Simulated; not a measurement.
The crystal is CaSnO3 (R-3).

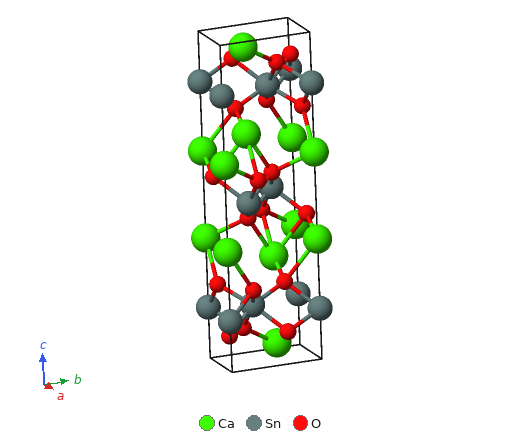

The structure (calcium green, tin teal, oxygen red). Bonds to atoms that aren't drawn are left out. Some periodic images of atoms are drawn too.

```xyz
10
Lattice="2.7435 1.5840 5.0955 -2.7435 1.5840 5.0955 0.0000 -3.1679 5.0955" Properties=species:S:1:pos:R:3 pbc="T T T"
Ca    0.0000    0.0000    9.6764
Ca    0.0000    0.0000    5.6101
Sn    0.0000    0.0000   12.9125
Sn    0.0000    0.0000    2.3740
O     2.0851   -0.0855    6.5579
O    -1.1166   -1.7630    6.5579
O    -0.9685    1.8485    6.5579
O    -2.0851    0.0855    8.7286
O     1.1166    1.7630    8.7286
O     0.9685   -1.8485    8.7286
```

The cell and positions come from the Crystallography Open Database and are kept as given unless a step says otherwise.

Gaps computed with an electronic-structure code without a self-energy: LDA 3.24 eV.

**Question.** Estimate the G0W0@LDA gap with 4×4×4 mesh, 1567 empty bands, screening to 300 eV, hard PAW files.

About 5.28 eV: on its mesh the run moves the gap from 3.27 eV by +2.04 eV, and the mesh misses the edges by 0.03 eV. Bands and cutoff are finite, so the gap is not at the basis limit. The miss can reach some tenths of an eV and take either sign; the mesh is an error of its own. The many-body steps are scalar-relativistic: spin-orbit coupling is not in them.

What the underlying runs cost (LDA, CaSnO3, 10 atoms), all on 1 × NVIDIA H100 80GB HBM3 (shared by up to 3 runs) with 3 threads of AMD EPYC 7R13 (Zen 3), shared host:

| run | k-mesh | cutoff | empty bands | screening cutoff | frequencies | wall time |
| --- | --- | --- | --- | --- | --- | --- |
| SCF and bands | 6×6×6 | 420 eV | – | – | – | 3 s |
| G0W0 | 4×4×4 | 930 eV | 1567 | 300 eV | contour deformation | 5 min |

[Paths, hosts, dates, memory and timing lines, banners, echoed tables and standing remarks are left out of the program output.]

[Logs are printed without paths, hosts, clocks, repeated set-up lines and the standing remarks that a program may print on its own settings, such as how far it seeks lower states.]

[Runs of the session that timed out or met a known fault of the program may be left out.]

[Cells called generated may have been cut or substituted from an entry of the Crystallography Open Database or the Materials Project.]

[Hosts, paths, dates, database ids (printed as entryN), source tags and the programs' standing remarks are cut or masked in the printed files.]
